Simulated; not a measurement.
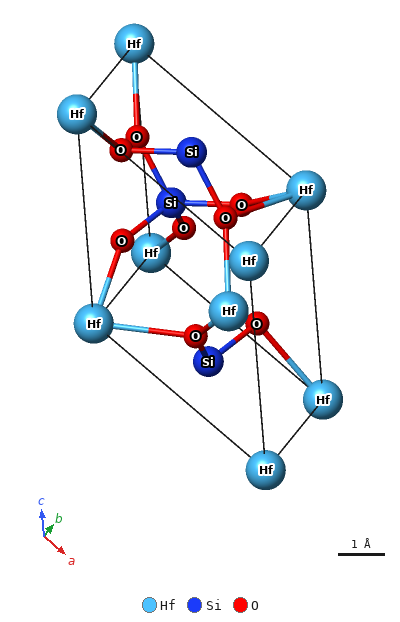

*The input geometry (ball-and-stick view of the cell of the calculation, seen slightly off an axis). An atom can appear more than once, as a periodic image.*

**HfSiO₄: single-point calculation**

HfSiO₄ (I4₁/amd, 12 atoms in the cell), computed with DFT PBEsol, scalar-relativistic, plane waves, PAW, no spin polarisation.

The structure derives from a Materials Project entry. Figures and captions count atoms from 1; the log counts them from 0 in places.

### Input file
```yaml
crystal:
  lattice:
    - [-3.2767016805, 3.2767016805, 2.9822469604]
    - [3.2767016805, -3.2767016805, 2.9822469604]
    - [3.2767016805, 3.2767016805, -2.9822469604]
  atoms:
    - { symbol: Hf, position: [0.0, 0.0, 0.0] }
    - { symbol: Hf, position: [0.75, 0.25, 0.5] }
    - { symbol: Si, position: [0.25, 0.75, 0.5] }
    - { symbol: Si, position: [0.5, 0.5, 0.0] }
    - { symbol: O, position: [0.13408755, 0.31920077, 0.81488678] }
    - { symbol: O, position: [0.06920077, 0.75431398, 0.68511322] }
    - { symbol: O, position: [0.06920077, 0.38408755, 0.31488678] }
    - { symbol: O, position: [0.50431398, 0.31920077, 0.18511322] }
    - { symbol: O, position: [0.68079923, 0.49568602, 0.81488678] }
    - { symbol: O, position: [0.61591245, 0.93079923, 0.68511322] }
    - { symbol: O, position: [0.24568602, 0.93079923, 0.31488678] }
    - { symbol: O, position: [0.68079923, 0.86591245, 0.18511322] }
basis:
  ecutwfc: 420
kpoints:
  mp_grid: { grid: [4, 4, 4] }
hamiltonian:
  xc: pbesol
scf:
  occupations: { method: gaussian, width: 0.1 }
output:
  forces: true
  stress: true
  eigenvalues: true
```

Machine: 8 threads of Arm Neoverse V2, 24 GiB of memory available, shared host.

Launch command:
```bash
dft run input.yaml --threads 8 --pin off --max-ram 16384MiB --backend cpu --events-out ev --progress --plain --runs-dir out
```

### Log
```
Engine: dft, aarch64-unknown-linux-gnu
Pseudopotentials: kind: paw
Pseudopotential: Hf, paw, valence charge 26, recommended cutoff 420 eV (normal), Hf.paw
Pseudopotential: Si, paw, valence charge 4, recommended cutoff 420 eV (normal), Si.paw
Pseudopotential: O, paw, valence charge 6, recommended cutoff 420 eV (normal), O.paw
Functional definition: PBEsol
  exchange = pbesol_x
  correlation = pbesol_c
Crystal: 12 atoms, lattice volume = 128.079 Å³
Basis set: ecut = 420 eV, 2497 PW (Γ), exchange–correlation on 80×80×80 points (8 copies of the dense FFT grid, shifted against one another)
Bands: 66, of which v1, the nominal top of the filled ones, is band 54 counted from 1 (53 counted from 0)
Symmetry: 16 space group operations
Space group: I41/amd (ITA 141), of the structure as read, at distance tolerance 5.0e-5 Å
k-points: 13 of 64
Non-local potential: Hf, projectors of the file, l = 0: 3, l = 1: 2, l = 2: 2, l = 3: 3
Non-local potential: Si, projectors of the file, l = 0: 2, l = 1: 2, l = 2: 2
Non-local potential: O, projectors of the file, l = 0: 2, l = 1: 2, l = 2: 1
PAW form: soft (Blöchl's): semilocal exchange-correlation on the pseudo side does not see the compensation charge
PAW frozen core: Hf, regenerated for the run's functional, and the local potential with it (the file was generated under x = pbe(κ = 0.804, μ = 0.2195149727645171), c = pbe(β = 0.06672455060314922))
PAW frozen core: Si, regenerated for the run's functional, and the local potential with it (the file was generated under x = pbe(κ = 0.804, μ = 0.2195149727645171), c = pbe(β = 0.06672455060314922))
PAW frozen core: O, regenerated for the run's functional, and the local potential with it (the file was generated under x = pbe(κ = 0.804, μ = 0.2195149727645171), c = pbe(β = 0.06672455060314922))
PAW one-centre angular grid: Hf, 590 points (default); XC on 64 Gauss nodes
PAW one-centre angular grid: Si, 110 points (default); XC on 64 Gauss nodes
PAW one-centre angular grid: O, 110 points (default); XC on 64 Gauss nodes
Initial density: superposition of atomic densities (neutral atoms: chi_scale 0, normalization atom), corrected by the library's trained network
Initial wavefunctions: pseudopotential atomic-orbital guess
Functional: x = pbesol(κ = 0.804, μ = 0.12345679012345678), c = pbesol(β = 0.046)
SCF iter   1: F=—  HF=-36944.328574 eV  |F-HF|=—  |Δ(HF+E_count)|=         —  Δρ=1.68e-2  dr2=2.98e-1  ethr=1.77e-3  ⟨swp⟩=6.3  Hψ=3474  notcnv=0
preconditioner: auto → Resta (q_TF=auto, 2.652 Å⁻¹)  ε∞=4.6  [insulator: Δε(μ)=5.164 eV  Ē_g=17.547 eV  σ=0.100 eV  W_gap=1.00  n_scr=42 (ndim 8)  ℏωp=33.5 eV  f_vac=0.042  D(μ)=0.00/eV (n_scr^D=0)  ε∞_Penn≈4.6]
SCF iter   2: F=—  HF=-36944.247579 eV  |F-HF|=—  |Δ(HF+E_count)|=   8.10e-2  Δρ=2.38e-3  dr2=3.00e-3  ethr=2.75e-4  ⟨swp⟩=2.0  Hψ=1417  notcnv=0  defer=57
SCF iter   3: F=—  HF=-36944.247793 eV  |F-HF|=—  |Δ(HF+E_count)|=   2.13e-4  Δρ=1.27e-3  dr2=1.14e-3  ethr=2.78e-6  ⟨swp⟩=3.0  Hψ=1733  notcnv=0  defer=19
automatic band count: iteration 3 solves 63 bands in place of 66: the levels show a gap, and the empty bands left out lie too high to hold charge; the band table lists the bands solved (type scf.n_extra_bands for more)
SCF iter   4: F=—  HF=-36944.248136 eV  |F-HF|=—  |Δ(HF+E_count)|=   3.43e-4  Δρ=4.52e-4  dr2=1.64e-4  ethr=1.06e-6  ⟨swp⟩=2.1  Hψ=1331  notcnv=0  defer=19
SCF iter   5: F=—  HF=-36944.248074 eV  |F-HF|=—  |Δ(HF+E_count)|=   6.22e-5  Δρ=1.02e-4  dr2=8.40e-6  ethr=1.52e-7  ⟨swp⟩=2.4  Hψ=1448  notcnv=0  defer=19
SCF iter   6: F=—  HF=-36944.248107 eV  |F-HF|=—  |Δ(HF+E_count)|=   3.34e-5  Δρ=1.93e-5  dr2=4.23e-7  ethr=7.78e-9  ⟨swp⟩=2.0  Hψ=1499  notcnv=0  defer=19
SCF iter   7: F=-36944.248107 eV  HF=-36944.248107 eV  |F-HF|=1.27e-9  |Δ(HF+E_count)|=   2.04e-7  Δρ=4.96e-6  dr2=2.49e-8  ethr=9.26e-11  ⟨swp⟩=7.5  Hψ=3381  notcnv=0
SCF 1 converged in 7 iterations: F = -36944.248107 eV  dr2 = 2.49e-8
  greatest PAW one-centre occupation: 0.999 electrons in one spin orbital (limit 2), on the Hf atom at site 1 (counted from 0), in its partial waves of l = 3
SCF converged after 7 iterations
Free energy (F): -36944.248107 eV
Harris-Foulkes:  -36944.248107 eV  (|F-HF|=1.27e-9)
Internal energy: -36944.248107 eV  (E = F + TS)
E sigma→0 (E₀):  -36944.248107 eV
Fermi energy:    12.746220 eV
--- Per-component energies (eV) ---
  E_band       = -204.666664
  E_kinetic    = 2345.743281
  E_local      = -15929.828899  (includes V_loc(G=0)·N_el)
  E_nonlocal   = -2038.023990
  E_hartree    = 7123.069910
  E_xc         = -1291.483841
  E_vxc        = -1378.915260  (∫ρ·V_xc dr)
  E_paw        = -15833.867812  (= ΣΔE_a)
  E_vpaw       = 2550.206050  (= ΣTr[D̂ρ^β])
  E_aug_tail   = 0.019944  (compensation charges beyond the density's cutoff)
  E_ewald      = -11322.724308
  E_core_change = 2.847608  (= ΣΔE_core)
  E_smearing   = -0.000000  (= −TS)
  E_closure    = 0.000000  (closes the sum)
  Σ components = -36944.248107   (vs F -36944.248107, Δ=0.00e0)
--- Forces (eV/Å), atoms counted from 1 ---
  atom   1  Hf     0.00000000    -0.00000000     0.00000000
  atom   2  Hf     0.00000000     0.00000000     0.00000000
  atom   3  Si    -0.00000000    -0.00000000     0.00000000
  atom   4  Si     0.00000000     0.00000000     0.00000000
  atom   5  O      0.00000000    -0.12099559    -0.14473122
  atom   6  O      0.12099559     0.00000000    -0.14473122
  atom   7  O     -0.12099559    -0.00000000    -0.14473122
  atom   8  O      0.00000000     0.12099559    -0.14473122
  atom   9  O     -0.12099559    -0.00000000     0.14473122
  atom  10  O      0.00000000     0.12099559     0.14473122
  atom  11  O     -0.00000000    -0.12099559     0.14473122
  atom  12  O      0.12099559     0.00000000     0.14473122
  max |Σ_I F_I| component: 4.42e-17 eV/Å
--- Stress (GPa, compression-positive) ---
        2.401758      -0.000000      -0.000000
       -0.000000       2.401758       0.000000
        0.000000       0.000000       1.807247
  P = ⅓ Tr σ = 2.2036 GPa (22.036 kbar)
--- Band table (eV; the first three rows and the last of 13) ---
  k-point 0: bands = ["-50.1651", "-50.1559", "-19.0373", "-19.0373", "-18.9460", "-18.9334", "-18.8435", "-18.8435", "-9.1280", "-8.0445", "-7.2269", "-7.0972", "-6.6197", "-6.6197", "-6.5409", "-6.5409", "-0.0635", "-0.0590", "-0.0527", "-0.0527", "-0.0360", "-0.0360", "-0.0332", "-0.0306", "-0.0295", "-0.0292", "-0.0205", "-0.0205", "-0.0171", "-0.0171", "2.2699", "3.9198", "4.1623", "4.6160", "4.6160", "5.4462", "5.6780", "5.8203", "6.7031", "6.9474", "6.9474", "7.1047", "7.5877", "7.5877", "8.4393", "8.4393", "9.2087", "9.2087", "9.2423", "9.3749", "9.4872", "9.4930", "9.4930", "10.0419", "15.8787", "16.1374", "16.1574", "16.3090", "16.3090", "17.1797", "17.3817", "17.3817", "17.4283"]
  k-point 1: bands = ["-50.1637", "-50.1572", "-19.0438", "-19.0111", "-18.9715", "-18.9092", "-18.8743", "-18.8356", "-8.9045", "-8.0885", "-7.1357", "-7.0462", "-6.7433", "-6.7415", "-6.6965", "-6.6372", "-0.0664", "-0.0621", "-0.0553", "-0.0477", "-0.0468", "-0.0438", "-0.0397", "-0.0345", "-0.0325", "-0.0306", "-0.0302", "-0.0186", "-0.0145", "-0.0130", "2.7884", "4.3031", "4.5332", "4.5537", "4.6741", "5.8685", "5.9397", "6.0093", "6.1581", "6.2155", "7.0706", "7.1969", "7.3565", "7.6081", "8.3022", "8.6129", "8.7800", "8.9953", "9.0223", "9.1837", "9.1861", "9.3339", "9.4711", "9.7909", "15.6651", "15.7011", "16.2058", "16.2827", "17.0361", "17.0827", "17.2226", "17.7592", "17.8477"]
  k-point 2: bands = ["-50.1605", "-50.1605", "-19.0242", "-19.0242", "-18.9451", "-18.9451", "-18.8558", "-18.8558", "-8.4033", "-8.4033", "-6.9616", "-6.9616", "-6.9055", "-6.9055", "-6.8115", "-6.8115", "-0.0665", "-0.0665", "-0.0614", "-0.0614", "-0.0473", "-0.0473", "-0.0419", "-0.0419", "-0.0312", "-0.0312", "-0.0218", "-0.0218", "-0.0137", "-0.0137", "3.9014", "3.9014", "5.0873", "5.0873", "5.1270", "5.1270", "5.5775", "5.5775", "6.6031", "6.6031", "7.0350", "7.0350", "7.4684", "7.4684", "7.9604", "7.9604", "8.6938", "8.6938", "9.0557", "9.0557", "9.1149", "9.1149", "9.4411", "9.4411", "15.4531", "15.4531", "16.5768", "16.5768", "16.6169", "16.6169", "17.9751", "17.9751", "19.0916"]
  k-point 12: bands = ["-50.1605", "-50.1605", "-19.0523", "-19.0523", "-18.9412", "-18.9412", "-18.8306", "-18.8306", "-8.5260", "-8.5260", "-7.2662", "-7.2662", "-6.6607", "-6.6607", "-6.5169", "-6.5169", "-0.0578", "-0.0578", "-0.0566", "-0.0566", "-0.0423", "-0.0423", "-0.0392", "-0.0392", "-0.0305", "-0.0305", "-0.0263", "-0.0263", "-0.0112", "-0.0112", "3.0754", "3.0754", "4.7625", "4.7625", "5.1647", "5.1647", "6.2855", "6.2855", "7.0166", "7.0166", "7.0188", "7.0188", "8.0720", "8.0720", "8.1570", "8.1570", "8.5302", "8.5302", "8.6788", "8.6788", "8.9406", "8.9406", "9.1820", "9.1820", "16.3648", "16.3648", "16.6880", "16.6880", "16.8601", "16.8601", "17.4454", "17.4454", "18.4689"]
```

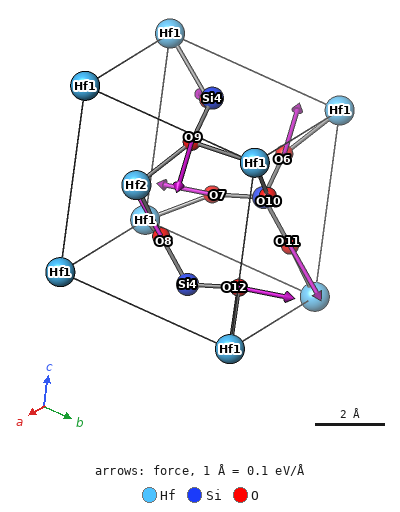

*Forces on the atoms as pink arrows (ball-and-stick view of the cell of the calculation, seen slightly off an axis; atoms are numbered from 1 in the order of the input).*

The largest act on all 8 O atoms (0.19 eV/Å). The geometry is not a stationary point of this energy.

### Results in brief

| quantity | value |
| --- | --- |
| outcome | converged |
| space group (tolerance 0.01 Å) | I4₁/amd (141) |
| electrons treated | 108 |
| free energy | −36944.2481 eV |
| Fermi energy | 12.746 eV |
| gap on the k-point mesh | 5.41 eV |
| pressure | 2.20 GPa |
| largest force (length of the vector) | 0.189 eV/Å |
| wall time | 1.1 s (CPU time 6.5 s) |
| peak memory | 0.7 GiB |

Spin–orbit coupling is left out, which matters for Hf.
